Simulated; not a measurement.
**The valence band of HfSiO4 as photoemission sees it**

Aim: the valence spectrum of HfSiO4 from He I to hard X-rays, and which orbitals make each feature.

Method: DFT, PBE, plane-wave PAW, default files, scalar-relativistic, in the first sound run; inputs show where later runs differ.

## Step 1: Starting point

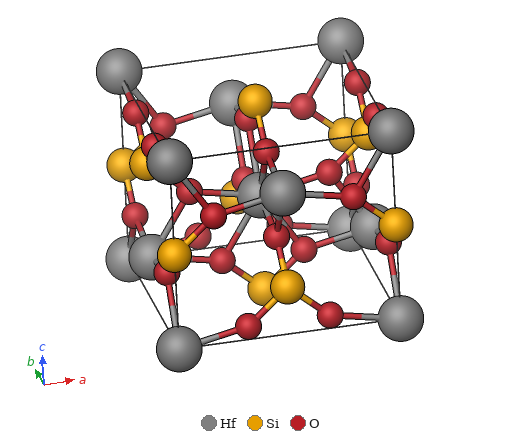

The cell as given, from a free direction (hafnium grey, silicon orange, oxygen red). This picture shows the conventional cell, with its axes. Some periodic images of atoms are drawn too.

## Step 2: Self-consistent run, DOS and bands

The base run gives the projected DOS, from which the spectra are built. The DOS is taken on a denser mesh than the density.

input.yaml

```yaml
crystal:
  lattice:
    - [-3.28625, 3.28625, 2.9816]
    - [3.28625, -3.28625, 2.9816]
    - [3.28625, 3.28625, -2.9816]
  atoms:
    - { symbol: Hf, position: [0.0, 0.0, 0.0] }
    - { symbol: Hf, position: [0.75, 0.25, 0.5] }
    - { symbol: Si, position: [0.5, 0.5, 0.0] }
    - { symbol: Si, position: [0.25, 0.75, 0.5] }
    - { symbol: O, position: [0.6802, 0.4957, 0.8155] }
    - { symbol: O, position: [0.2457, 0.9302, 0.3155] }
    - { symbol: O, position: [0.6802, 0.8647, 0.1845] }
    - { symbol: O, position: [0.6147, 0.9302, 0.6845] }
    - { symbol: O, position: [0.0698, 0.3853, 0.3155] }
    - { symbol: O, position: [0.5043, 0.3198, 0.1845] }
    - { symbol: O, position: [0.0698, 0.7543, 0.6845] }
    - { symbol: O, position: [0.1353, 0.3198, 0.8155] }
kpoints:
  mp_grid: { grid: [6, 6, 6] }
  band_path:
    path:
      - [[0.0, 0.0, 0.0], [0.0, 0.0, 0.5], [-0.5, 0.5, 0.5], [0.0, 0.0, 0.0], [0.455796, 0.455796, -0.455796]]
      - [[-0.455796, 0.544204, 0.455796], [-0.5, 0.5, 0.5]]
      - [[0.0, 0.0, 0.5], [0.25, 0.25, 0.25], [0.0, 0.5, 0.0], [0.0, 0.0, 0.0]]
    npoints: 11
scf:
  occupations: { method: fermi_dirac, width: 0.02 }
  n_extra_bands: 28
hamiltonian:
  xc: pbe
  pseudopotentials: { kind: paw }
output:
  forces: true
  stress: true
  dos:
    projected: true
    de: 0.05
    e_range: [-30, 12]
    nscf_kmesh: { grid: [10, 10, 10] }
  fatbands: true
  write_density: true
  write_potential: true
  elf: true
  volumetric_format: npy
```

Run with:

```console
$ dft run input.yaml --threads 4 --pin off --max-ram 12288MiB --backend cpu --events-out ev --progress --plain --runs-dir out
```

Numbers of over 12 decimals in the logs are rounded to 6 here.

What it wrote:

```text
scf.n_extra_bands = 28 over 54 filled bands (N_el = 108.0): the run solves 82 bands
Engine: dft, x86_64-unknown-linux-gnu
Pseudopotentials: kind: paw
Pseudopotential: Hf, paw, valence charge 26, recommended cutoff 420 eV (normal), Hf.paw
Pseudopotential: Si, paw, valence charge 4, recommended cutoff 420 eV (normal), Si.paw
Pseudopotential: O, paw, valence charge 6, recommended cutoff 420 eV (normal), O.paw
Functional definition: PBE
  parameter kappa = 0.804
  parameter beta = 0.066725
  exchange = pbe_x(kappa = kappa, mu = beta*pi^2/3)
  correlation = pbe_c(beta = beta)
Crystal: 12 atoms, lattice volume = 128.798 Å³
Basis set: ecut = 420 eV, 2513 PW (Γ), exchange–correlation on 80×80×80 points (8 copies of the dense FFT grid, shifted against one another)
Bands: 82, of which v1, the nominal top of the filled ones, is band 54 counted from 1 (53 counted from 0)
Symmetry: 16 space group operations
Space group: I41/amd (ITA 141), of the structure as read, at distance tolerance 5.1e-5 Å
k-points: 30 of 216
Non-local potential: Hf, projectors of the file, l = 0: 3, l = 1: 2, l = 2: 2, l = 3: 3
Non-local potential: Si, projectors of the file, l = 0: 2, l = 1: 2, l = 2: 2
Non-local potential: O, projectors of the file, l = 0: 2, l = 1: 2, l = 2: 1
PAW form: soft (Blöchl's): semilocal exchange-correlation on the pseudo side does not see the compensation charge
PAW one-centre angular grid: Hf, 590 points (default); XC on 64 Gauss nodes
PAW one-centre angular grid: Si, 110 points (default); XC on 64 Gauss nodes
PAW one-centre angular grid: O, 110 points (default); XC on 64 Gauss nodes
Initial density: superposition of atomic densities (neutral atoms: chi_scale 0, normalization atom), corrected by the library's trained network
Initial wavefunctions: pseudopotential atomic-orbital guess
Functional: x = pbe(κ = 0.804, μ = 0.219515), c = pbe(β = 0.066725)
SCF iter   1: F=—  HF=-37271.651408 eV  |F-HF|=—  |Δ(HF+E_count)|=         —  Δρ=2.00e-3  dr2=3.50e-3  ethr=1.77e-3  ⟨swp⟩=6.1  Hψ=10693  notcnv=0  defer=104
preconditioner: auto → Resta (q_TF=auto, 2.649 Å⁻¹)  ε∞=3.5  [insulator: Δε(μ)=5.440 eV  Ē_g=21.185 eV  σ=0.020 eV  W_gap=1.00  n_scr=42 (ndim 8)  ℏωp=33.4 eV  f_vac=0.044  D(μ)=0.00/eV (n_scr^D=0)  ε∞_Penn≈3.5]
SCF iter   2: F=—  HF=-37271.654396 eV  |F-HF|=—  |Δ(HF+E_count)|=   2.99e-3  Δρ=1.10e-3  dr2=7.55e-4  ethr=3.24e-6  ⟨swp⟩=2.0  Hψ=4585  notcnv=0  defer=598
SCF iter   3: F=—  HF=-37271.655129 eV  |F-HF|=—  |Δ(HF+E_count)|=   7.33e-4  Δρ=2.94e-4  dr2=1.25e-4  ethr=7.00e-7  ⟨swp⟩=2.0  Hψ=3360  notcnv=0  defer=598
SCF iter   4: F=—  HF=-37271.655171 eV  |F-HF|=—  |Δ(HF+E_count)|=   4.19e-5  Δρ=1.19e-4  dr2=1.91e-5  ethr=1.16e-7  ⟨swp⟩=2.0  Hψ=3383  notcnv=0  defer=598
SCF iter   5: F=—  HF=-37271.655182 eV  |F-HF|=—  |Δ(HF+E_count)|=   1.10e-5  Δρ=5.94e-5  dr2=5.67e-6  ethr=1.77e-8  ⟨swp⟩=2.1  Hψ=3042  notcnv=0  defer=598
SCF iter   6: F=—  HF=-37271.655184 eV  |F-HF|=—  |Δ(HF+E_count)|=   1.90e-6  Δρ=1.73e-5  dr2=3.81e-7  ethr=5.25e-9  ⟨swp⟩=2.9  Hψ=3464  notcnv=0  defer=598
SCF iter   7: F=—  HF=-37271.655184 eV  |F-HF|=—  |Δ(HF+E_count)|=   2.04e-7  Δρ=8.98e-6  dr2=1.15e-7  ethr=9.26e-11  ⟨swp⟩=13.9  Hψ=17500  notcnv=0
SCF iter   8: F=-37271.655184 eV  HF=-37271.655184 eV  |F-HF|=6.33e-10  |Δ(HF+E_count)|=   1.24e-8  Δρ=2.11e-6  dr2=6.70e-9  ethr=9.26e-11  ⟨swp⟩=7.5  Hψ=11928  notcnv=0
SCF 1 converged in 8 iterations: F = -37271.655184 eV  dr2 = 6.70e-9
  greatest PAW one-centre occupation: 0.999 electrons in one spin orbital (limit 2), on the Hf atom at site 1 (counted from 0), in its partial waves of l = 0
NSCF: frozen V_eff on 91 k-points
NSCF: frozen V_eff on 102 k-points
SCF converged after 8 iterations
Free energy (F): -37271.655184 eV
Harris-Foulkes:  -37271.655184 eV  (|F-HF|=6.33e-10)
Internal energy: -37271.655184 eV  (E = F + TS)
E sigma→0 (E₀):  -37271.655184 eV
Fermi energy:    12.791259 eV
--- Per-component energies (eV) ---
  E_band       = -205.021097
  E_kinetic    = 2351.630227
  E_local      = -15936.175870  (includes V_loc(G=0)·N_el)
  E_nonlocal   = -2052.160964
  E_hartree    = 7130.601293
  E_xc         = -1305.817187
  E_vxc        = -1386.179741  (∫ρ·V_xc dr)
  E_paw        = -16148.341065  (= ΣΔE_a)
  E_vpaw       = 2556.642394  (= ΣTr[D̂ρ^β])
  E_aug_tail   = 0.020032  (compensation charges beyond the density's cutoff)
  E_ewald      = -11311.411650
  E_smearing   = -0.000000  (= −TS)
  E_closure    = 0.000000  (closes the sum)
  Σ components = -37271.655184   (vs F -37271.655184, Δ=0.00e0)
--- Forces (eV/Å), atoms counted from 1 ---
  atom   1  Hf    -0.00000000    -0.00000000    -0.00000000
  atom   2  Hf     0.00000000     0.00000000     0.00000000
  atom   3  Si     0.00000000    -0.00000000     0.00000000
  atom   4  Si    -0.00000000    -0.00000000    -0.00000000
  atom   5  O     -0.27291963     0.00000000     0.19499060
  atom   6  O      0.00000000    -0.27291963     0.19499060
  atom   7  O      0.27291963    -0.00000000     0.19499060
  atom   8  O      0.00000000     0.27291963     0.19499060
  atom   9  O     -0.27291963     0.00000000    -0.19499060
  atom  10  O     -0.00000000     0.27291963    -0.19499060
  atom  11  O      0.27291963    -0.00000000    -0.19499060
  atom  12  O     -0.00000000    -0.27291963    -0.19499060
  max |Σ_I F_I| component: 5.55e-17 eV/Å
--- Stress (GPa, compression-positive) ---
        7.233718       0.000000       0.000000
        0.000000       7.233718      -0.000000
        0.000000      -0.000000       8.023451
  P = ⅓ Tr σ = 7.4970 GPa (74.970 kbar)
--- Band table (eV; the first three rows and the last of 30) ---
  k-point 0: bands = [... 50 lower, 9.5203, 9.5203, 9.5375, 10.0833, 15.9281, 16.1983, 16.3382, 16.3813, ... 24 higher]
  k-point 1: bands = [... 50 lower, 9.3094, 9.4010, 9.5522, 9.9675, 15.8253, 15.9671, 16.2949, 16.3591, ... 24 higher]
  k-point 2: bands = [... 50 lower, 9.2272, 9.3245, 9.4907, 9.6966, 15.6505, 15.6525, 16.3629, 16.4185, ... 24 higher]
  k-point 29: bands = [... 50 lower, 8.9999, 8.9999, 9.2218, 9.2218, 16.3890, 16.3890, 16.7753, 16.7753, ... 24 higher]
```

Elapsed: 17 s, on 4 threads of Intel Xeon Platinum 8559C (Emerald Rapids), shared host; peak memory 0.99 GiB; 64 s of CPU time.

Reading the cycles: dr2 is the Hartree energy of the density residual (eV), the measure of convergence; HF is the Harris–Foulkes estimate of the energy, which meets the free energy F at convergence.

This step gave:

- free energy: -37271.6552 eV
- Fermi energy: 12.79 eV
- symmetry operations: 16
- pressure: 7.497 GPa
- gap on the k-mesh: 5.464 eV
- zero of energy: valence-band maximum
- share of occupied states in no projected shell: 0.006 of the occupied states in the window
- gap on the path: 5.449 eV
- least direct gap on the path: 5.828 eV
- valence top on path: 2.00e-4 eV

Electronic bands along the path, in eV, zero at the valence-band maximum; v1 is the highest filled band, c1 the lowest empty one:

```tsv
point	v4	v3	v2	v1	c1	c2
Γ	-0.56	-0.56	-0.55	0.00	5.84	6.12
X	-0.91	-0.91	-0.58	-0.58	5.47	5.47
M	-1.08	-1.08	-0.86	-0.86	6.31	6.31
Γ	-0.56	-0.56	-0.55	0.00	5.84	6.12
Z	-1.02	-1.02	-0.81	-0.81	6.22	6.39
jump to Z0	-1.02	-1.02	-0.81	-0.81	6.22	6.39
M	-1.08	-1.08	-0.86	-0.86	6.31	6.31
jump to X	-0.91	-0.91	-0.58	-0.58	5.47	5.47
P	-1.12	-1.12	-0.50	-0.50	5.47	5.47
N	-0.93	-0.82	-0.26	-0.18	5.72	5.88
Γ	-0.56	-0.56	-0.55	0.00	5.84	6.12
```

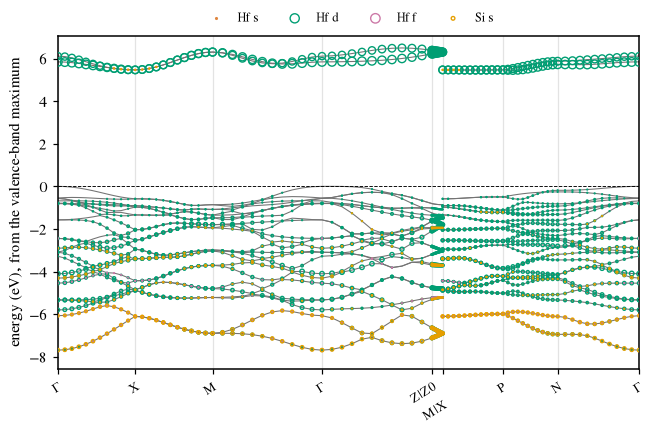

Electronic bands along the path; dots are coloured as in the legend, and their area grows with the weight.

The DOS has structure finer than the step of the table below, so its rows give means over 2.5 eV, whole bins alone (the curve runs from -20.7 to 14.6 eV). Peaks (eV: height): total -16.77: 27.7, -10.17: 207; O 2p -3.47: 8.93, -2.17: 9.75, -1.77: 9.07, -0.87: 13.2; Hf 4f -10.17: 206; Hf 5d 5.73: 7.84, 6.73: 10.2, 7.33: 5.11, 7.93: 4.65; Si 3p -17.27: 1.78, -16.77: 2.88, 9.73: 3.71, 12.13: 1.76.

* holds the states left over by the projection beside any projected weight of its own. DOS against E, zero at the valence-band maximum; means over each step; 7 of 9 lines; values in states/eV/cell:

```tsv
E (eV)	total	O 2p	Hf 4f	Hf 5d	Si 3p	O 2s	Hf 6p*
-17.5	6.17	0.0932	0.0116	0.317	0.579	4.69	0.0758
-15.0	0	0	0	0	0	0	0
-12.5	0	0	0	0	0	0	0
-10.0	11.2	0.0499	11.1	0.00186	0.00382	0.00575	8.2e-4
-7.5	0.978	0.641	0.00564	0.0891	0.0116	0.0647	0.00890
-5.0	5.11	3.74	0.0193	0.481	0.409	0.194	0.0716
-2.5	8.46	7.20	0.0193	0.680	0.218	0.0998	0.154
0.0	4.65	4.42	0.00692	0.109	0.0333	0.0135	0.0685
2.5	0	0	0	0	0	0	0
5.0	1.63	0.172	0	1.27	0.0941	0.0296	0.0544
7.5	5.70	0.711	7.8e-4	3.56	0.308	0.491	0.266
10.0	4.07	0.768	5.6e-4	1.07	1.12	0.239	0.605
12.5	4.38	0.554	2.5e-4	0.168	1.05	0.187	1.44
```

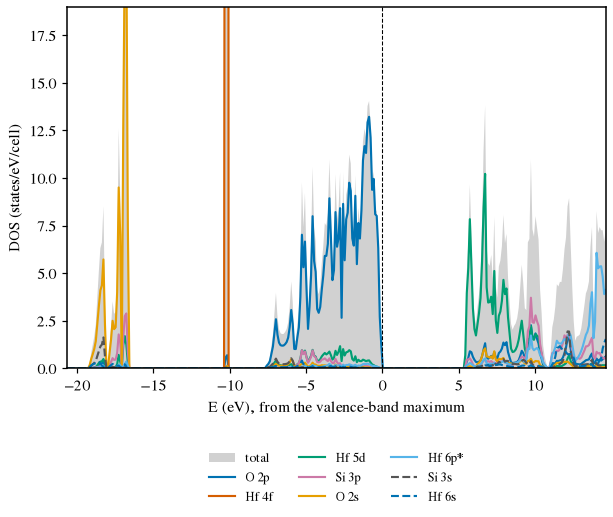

DOS, plotted against E. The peaks of deep states run off the scale.

This run's widths, added to any smearing of the DOS itself: Gaussian 0.15 eV, Lorentzian 0.2 eV plus 0.05 an eV of depth. The intensity by binding energy, zero at the valence-band maximum; values in % of the maximum within 13 eV:

```tsv
binding energy (eV)	21.2 eV	40.8 eV	1486.7 eV	5414.7 eV	5950 eV
0	17.1	17.4	0.241	0.345	0.363
2	74.9	71.9	0.980	2.45	2.68
4	47.2	44.1	1.00	2.45	2.68
6	20.7	20.3	1.19	2.13	2.28
8	2.53	2.76	2.69	2.83	2.85
10	-	9.30	77.2	77.2	77.2
12	-	0.960	3.98	4.07	4.08
14	-	0.839	1.01	1.23	1.27
16	-	4.12	1.16	2.74	2.98
18	-	7.12	1.51	4.37	4.82
20	-	1.17	0.339	0.797	0.871
```

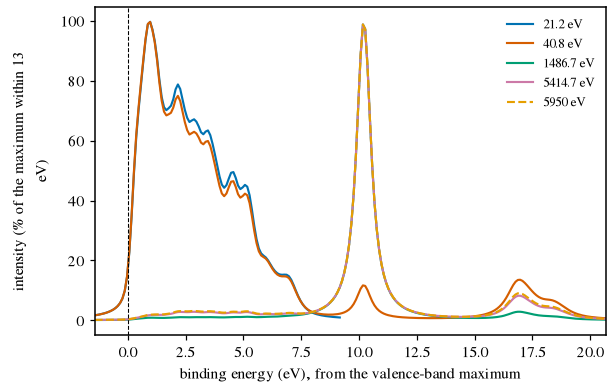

Intensity against binding energy.

Maxima picked by a test of local sharpness, so broad peaks and shoulders can be missing; peaks within 0.45 eV of a curve's cut are left out. Valence peaks, by row:

```tsv
photon energy (eV)	binding energy (eV)	height (% of the maximum within 13 eV)	main shell	its share (%)
21.2	5.093	45.32	O 2p	80.72
21.2	4.543	49.74	O 2p	81.73
21.2	3.443	63.54	O 2p	83.82
21.2	2.843	67.19	O 2p	83.01
21.2	2.193	78.77	O 2p	85.78
21.2	0.9427	100	O 2p	94.41
40.8	16.94	13.61	O 2s	74.33
40.8	10.19	11.82	Hf 4f	85.56
40.8	5.093	42.39	O 2p	89
40.8	4.543	46.7	O 2p	89.78
40.8	3.443	60.05	O 2p	91.47
40.8	2.843	62.98	O 2p	91.34
40.8	2.143	75.01	O 2p	93.24
40.8	0.9427	100	O 2p	97.36
1487	10.19	100	Hf 4f	99.96
5415	16.94	8.254	O 2s	82.34
5415	10.19	100	Hf 4f	99.86
5950	16.94	9.091	O 2s	82.48
5950	10.19	100	Hf 4f	99.85
```

The intensity has structure finer than the step of the table below, so its rows give means over 2 eV, whole bins alone (the curve runs from -20.7 to 1.43 eV). Peaks (eV: height): Hf L-beta5 -17.2: 29.5, -3.3: 100.0; Si K-beta -17.0: 99.8, -4.7: 81.3; Si K-beta, E along x -16.9: 94.7, -4.6: 89.4; Si K-beta, E along y -16.9: 94.7, -4.6: 89.4; Si K-beta, E along z -17.4: 135, -5.2: 80.2.

Shapes are the site's partial DOS without matrix elements, which overweights lines from ligand s bands. Intensity against emission energy less the core level's binding energy, zero at the valence-band maximum; means over each step; 7 of 10 lines; values in % of the unpolarised maximum:

```tsv
emission energy less the core level's binding energy (eV)	Hf L-beta5	Si K-beta	Si K-beta, E along x	Si K-beta, E along y	Si K-beta, E along z	Si L2,3	O K
-18	27.2	53.3	37.6	37.6	84.8	59.9	0.711
-16	26.5	47.1	48.1	48.1	45.0	6.46	0.341
-14	19.2	6.55	6.30	6.30	7.05	1.66	0.203
-12	17.6	2.82	2.65	2.65	3.15	1.00	0.331
-10	23.3	2.76	2.64	2.64	3.00	1.70	0.986
-8	39.8	4.33	3.92	3.92	5.14	14.6	3.65
-6	69.5	33.6	30.2	30.2	40.4	44.6	21.0
-4	95.8	69.7	82.5	82.5	44.2	12.5	46.2
-2	88.8	27.9	37.6	37.6	8.45	4.77	70.6
0	53.4	6.80	9.11	9.11	2.18	0.709	37.2
```

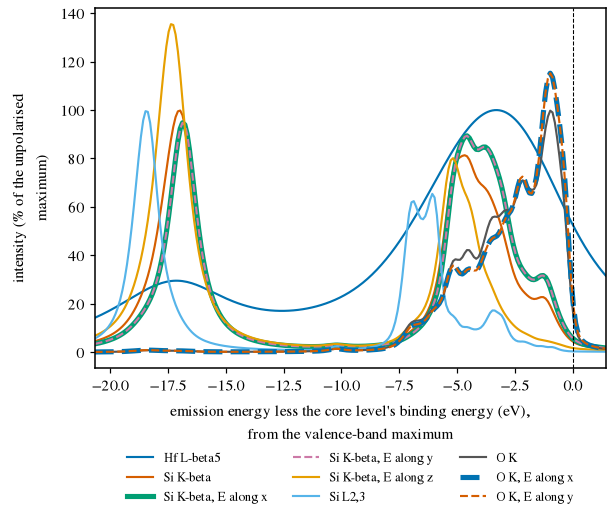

Intensity, plotted against emission energy less the core level's binding energy.

Window up to 14.6 eV. Shell moments, by row:

```tsv
element	shell	occupied states an atom	centre of occupied part (eV)	rms width of occupied part (eV)	centre up to the window's top (eV)	rms width up to the window's top (eV)
Hf	6s	0.4267	-10.44	6.814	6.214	10.47
Hf	6p*	0.4761	-5.768	6.071	10.94	5.8
Hf	5d	2.101	-6.151	5.628	4.614	6.389
Hf	4f	14	-10.18	0.5102	-10.18	0.5663
Si	3s	0.7112	-12.65	6.329	1.804	12.16
Si	3p	1.572	-10.08	6.614	4.443	10.49
O	2s	1.626	-16.4	3.369	-12.37	9.825
O	2p	5.044	-2.825	2.17	-1.201	4.766
```

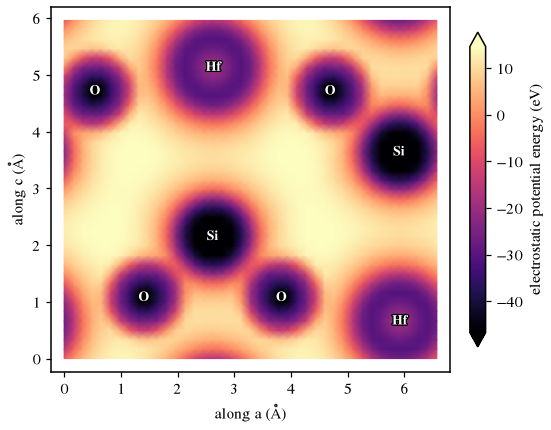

Electrostatic potential energy in the ac plane of the conventional cell at fractional y = 0.000, with atoms of Hf and Si and O within 0.2 Å of it. With pseudopotentials it is smooth inside the atoms' cores, unlike the true potential. The map starts off the cell's origin, so that atoms lie inside it.

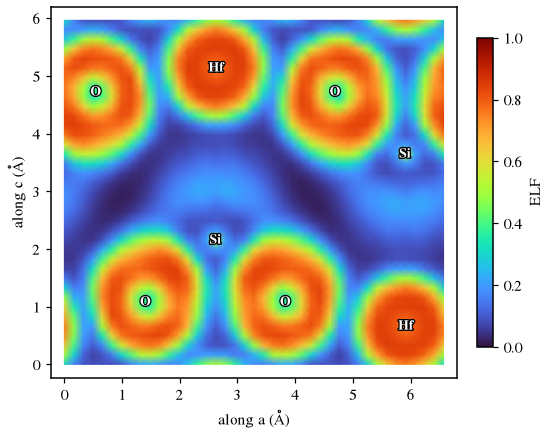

ELF in the ac plane of the conventional cell at fractional y = 0.000, with atoms of Hf and Si and O within 0.2 Å of it. It is the smooth field of the valence electrons, not physical close to the nuclei. The map starts off the cell's origin, so that atoms lie inside it.

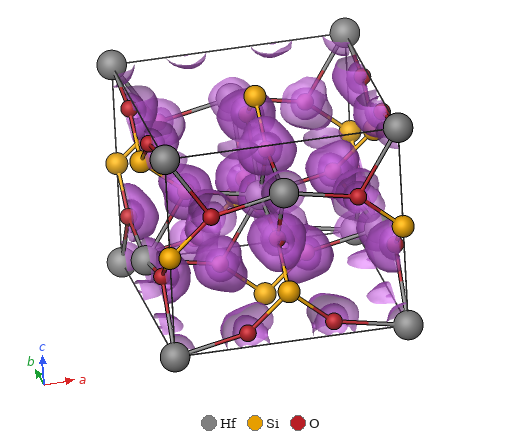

Surface of ELF = 0.77.

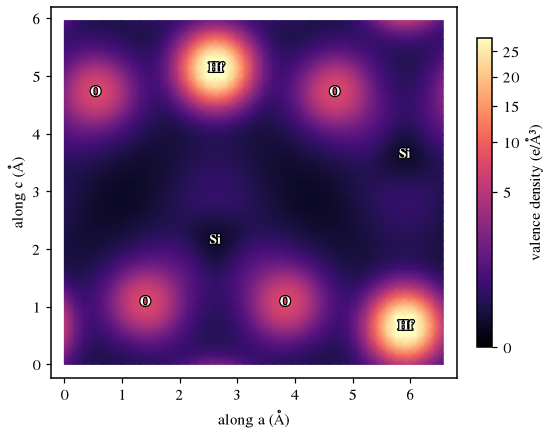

Valence density in the ac plane of the conventional cell at fractional y = 0.000, with atoms of Hf and Si and O within 0.2 Å of it. It is the smooth field of the valence electrons, not physical close to the nuclei. The map starts off the cell's origin, so that atoms lie inside it. The colour scale is stretched toward low values.

The spectra weight each projected shell by its atomic cross section (Dirac–Hartree–Slater) and angular factor, for unpolarised light with the analyser at 45° from the beam. Broadening, on top of any smearing of the DOS itself: a Gaussian of 0.15 eV and a Lorentzian of 0.2 eV plus 0.05 times the binding energy (full widths), Fermi edge at 20 K. Curves are cut 10 eV under the photon energy, above any shell that the free atom's threshold puts out of reach, or at the lower edge of the window: 9.2 eV at 21.2 eV, 20.7 eV at 40.8 eV, 20.7 eV at 1486.7 eV, 20.7 eV at 5414.7 eV and 20.7 eV at 5950 eV. A star in tables and legends marks shells that hold the states left over by the projection (0.6 % of the filled ones), a stand-in for orbitals that the files don't project on. Dipole terms alone, which is rough above 3 keV; no background, satellites or final-state effects.

Share of each shell in the spectrum's area (%), by photon energy:

```tsv
shell	21.2 eV	40.8 eV	1486.7 eV	5414.7 eV	5950 eV
Hf 5d	12.6	6.3	1.8	7.3	7.9
Hf 4f	0.0	2.7	91.8	77.8	76.0
O 2s	0.0	6.0	4.7	11.8	12.7
O 2p	87.1	84.0	1.2	0.9	0.9
```

Cross sections used, in Mb an electron:

```tsv
shell	21.2 eV	40.8 eV	1486.7 eV	5414.7 eV	5950 eV
Hf 5d	4.4	1.1	1.0e-3	4.1e-5	3.1e-5
Hf 4f	-	0.078	0.0073	6.2e-5	4.2e-5
O 2s	-	0.40	9.4e-4	2.4e-5	1.8e-5
O 2p	2.7	1.6	6.3e-5	4.6e-7	3.1e-7
```

At this lattice the functional leaves a pressure of 7.5 GPa, which widens the bands against the functional's own equilibrium.

(Continued in part 2 of 3.)

[Logs are printed without paths, hosts, clocks, repeated set-up lines and the standing remarks that a program may print on its own settings, such as how far it seeks lower states.]

[Hosts, paths, dates, database ids (printed as entryN), source tags and the programs' standing remarks are cut or masked in the printed files.]

[Maps of the electrostatic potential energy from the program leave out the sawtooth potential of an applied field or a dipole correction, so their vacuum need not be flat; work functions include it.]

[Peak lists hold at most the 14 tallest peaks of each spectrum; further lines can be left out.]
